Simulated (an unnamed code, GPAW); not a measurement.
# Accuracy in the optics of Sn2SO (model structure), part 2 of 2

Aim: to see which settings the spectrum of Sn2SO (model structure) depends on. The cell was made here by substitution or stacking, whether or not such a phase is known. It was built so: 1 of the 2 S atoms of the cell replaced by O in the Cmcm structure of SnS. The cell is first relaxed with the unnamed code.

GPAW 26.7.0; DFT, PBE, plane-wave PAW (GPAW data sets), scalar-relativistic, RPA, optical limit.

So far. Step 3 (Ground state): The gap, 0.14 eV, is so small that the occupations stay smeared, and the carriers that the smearing makes get a Drude term.

## Step 7: ALDA kernel

The adiabatic LDA kernel adds short-range exchange and correlation to the response; in crystals it binds no excitons.

This step: DFT, PBE, plane-wave PAW (GPAW data sets), scalar-relativistic, linear-response TDDFT with the ALDA kernel, optical limit (GPAW 26.7.0).

Contents of df.py:

```python
from gpaw.response.df import DielectricFunction

df = DielectricFunction('full.gpw', frequencies={'type': 'nonlinear', 'domega0': 0.03, 'omega2': 8},
                        ecut=30,
                        eta=0.05,
                        nbands=61,
                        rate=0.1,
                        txt='df.txt')
for direction in ['x']:
    df.get_dielectric_function(xc='ALDA', direction=direction, filename=f'df_{direction}.csv')
```

The run is started by

```sh
$ OMP_NUM_THREADS=1 python df.py
```

Output:

```text
Using integrator: PointIntegrator
NonLinearFrequencyDescriptor(from 0.000 to 53.065 eV, 473 points)
Nonperiodic BCs:  [False False False]
Using integrator: PointIntegrator
NonLinearFrequencyDescriptor(from 0.000 to 53.065 eV, 473 points)
Nonperiodic BCs:  [False False False]
Using integrator: PointIntegrator

Calculating chi0 body with:
    Ground state adapter containing:
    Number of spins: 1
    Number of kpoints: 800
    Number of irreducible kpoints: 227
    Number of completely occupied states: 19
    Number of partially occupied states: 21

[...]
Integral kind: spectral function wings

Calculating drude chi0 with:
    Number of frequency points:473
    Plasma frequency decay rate: 0.1 eV

    Ground state adapter containing:
    Number of spins: 1
    Number of kpoints: 800
    Number of irreducible kpoints: 227
    Number of completely occupied states: 19
    Number of partially occupied states: 21

Symmetries of q_c:
    Direct symmetries (Uq -> q): 2
    Indirect symmetries (TUq -> q): 2
In total 4 allowed symmetries.

227 groups of equivalent kpoints. 71.625% reduction.

Integral kind: intraband
Plasma frequency:
[[1.06+0.j 0.  +0.j 0.  -0.j]
 [0.  +0.j 0.57-0.j 0.  +0.j]
 [0.  -0.j 0.  +0.j 0.14+0.j]]
```

Numbers from this step:

- centre of weight of the strongest loss peak in the window: 16.18 eV

The Im ε has structure finer than the step of the table below, so its rows give means over 1 eV, whole bins alone (the curve runs from 0.305 to 19.9 eV). Peaks (eV: height): base run 0.6: 35.2, 1.7: 19.8, 2.7: 21.9, 3.6: 16.3; ALDA kernel 0.6: 35.4, 1.7: 20.2, 2.3: 22.6, 3.6: 16.6.

The runs together. Table of Im ε by photon energy; means over each step:

```csv
photon energy (eV),base run,ALDA kernel
1,11.4,11.5
2,15.6,16.1
3,15.3,15.5
4,10.7,11.0
5,8.21,8.49
6,4.00,4.10
7,2.46,2.62
8,2.69,2.92
9,2.19,2.37
10,1.98,2.16
11,1.50,1.58
12,1.30,1.21
13,0.792,0.741
14,0.606,0.563
15,0.463,0.451
16,0.423,0.421
17,0.337,0.335
18,0.326,0.328
19,0.246,0.254
```

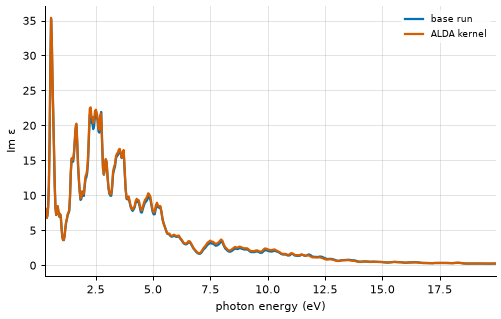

Im ε against photon energy.

The centre of weight of the strongest loss peak goes from 16.1 to 16.2 eV.

## Step 8: Fewer bands

Against step 5, at the same geometry, the band count changes.

How many empty bands does the window need?

This step: DFT, PBE, plane-wave PAW (GPAW data sets), scalar-relativistic, RPA, optical limit (GPAW 26.7.0).

Contents of df.py:

```python
from gpaw.response.df import DielectricFunction

df = DielectricFunction('full.gpw', frequencies={'type': 'nonlinear', 'domega0': 0.03, 'omega2': 8},
                        ecut=30,
                        eta=0.05,
                        nbands=33,
                        rate=0.1,
                        txt='df.txt')
for direction in ['x']:
    df.get_dielectric_function(xc='RPA', direction=direction, filename=f'df_{direction}.csv')
```

The run is started by

```sh
$ OMP_NUM_THREADS=1 python df.py
```

Output:

```text
Using integrator: PointIntegrator
NonLinearFrequencyDescriptor(from 0.000 to 36.000 eV, 420 points)
Nonperiodic BCs:  [False False False]
Using integrator: PointIntegrator
NonLinearFrequencyDescriptor(from 0.000 to 36.000 eV, 420 points)
Nonperiodic BCs:  [False False False]
Using integrator: PointIntegrator

Calculating chi0 body with:
    Ground state adapter containing:
    Number of spins: 1
    Number of kpoints: 800
    Number of irreducible kpoints: 227
    Number of completely occupied states: 19
    Number of partially occupied states: 21

[...]
Integral kind: spectral function wings

Calculating drude chi0 with:
    Number of frequency points:420
    Plasma frequency decay rate: 0.1 eV

    Ground state adapter containing:
    Number of spins: 1
    Number of kpoints: 800
    Number of irreducible kpoints: 227
    Number of completely occupied states: 19
    Number of partially occupied states: 21

Symmetries of q_c:
    Direct symmetries (Uq -> q): 2
    Indirect symmetries (TUq -> q): 2
In total 4 allowed symmetries.

227 groups of equivalent kpoints. 71.625% reduction.

Integral kind: intraband
Plasma frequency:
[[1.06+0.j 0.  +0.j 0.  -0.j]
 [0.  +0.j 0.57-0.j 0.  +0.j]
 [0.  -0.j 0.  +0.j 0.14+0.j]]
```

The runs together. Table of Im ε by photon energy; read off at these points:

```csv
photon energy (eV),base run,fewer bands
0.6,29.9,29.9
1.0,5.96,5.95
1.7,17.2,17.1
2.0,10.5,10.4
2.7,21.1,21.2
3.0,13.6,13.6
3.6,15.8,15.8
4.0,8.74,8.73
5.0,7.51,7.46
6.0,4.09,4.07
7.0,1.66,1.67
8.0,3.33,3.31
9.0,2.26,2.27
10.0,2.08,2.11
11.0,1.54,-
12.0,1.22,-
13.0,0.674,-
14.0,0.521,-
15.0,0.462,-
16.0,0.371,-
17.0,0.322,-
18.0,0.306,-
19.0,0.242,-
```

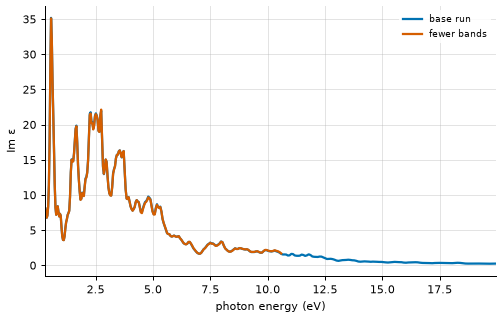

Im ε against photon energy.

## Step 9: Summary of results

| Property | Result |
| --- | --- |
| centre of weight of the strongest loss peak in the window, first axis | 16.1 eV |

**Reading.** The centre of weight of the loss peak changes by under 1 % in “ALDA kernel”. The carriers' damping of 0.1 eV is typed, not computed; it shapes the response at the lowest energies. Spin-orbit coupling is left out although heavy atoms are present. The gap is so small that the smearing puts carriers across it; at a true gap they would be absent, and excitons are missing too. In this version of GPAW the matrix elements of the optical limit are incomplete, which can lower ε − 1 by up to a tenth where first-row anions or d states rule, and shift it by more in d metals. GPAW's carrier term has the form −ωp²/(ω + i·rate)², which damps like twice the rate and fails at low energy, so the curves leave the lowest energies out. In the base run the sum runs over mesh points 0.20 Å⁻¹ apart with no interpolation, so peaks are partly noise of the mesh, and the Drude plasma energy, a sum over the Fermi surface, isn't converged.

[Machine, clock and banner lines and Python warnings are left out of the logs.]

[Logs are printed without paths, hosts, clocks, repeated set-up lines and the standing remarks that a program may print on its own settings, such as how far it seeks lower states.]

[Hosts, paths, dates, database ids (printed as entryN), source tags and the programs' standing remarks are cut or masked in the printed files.]
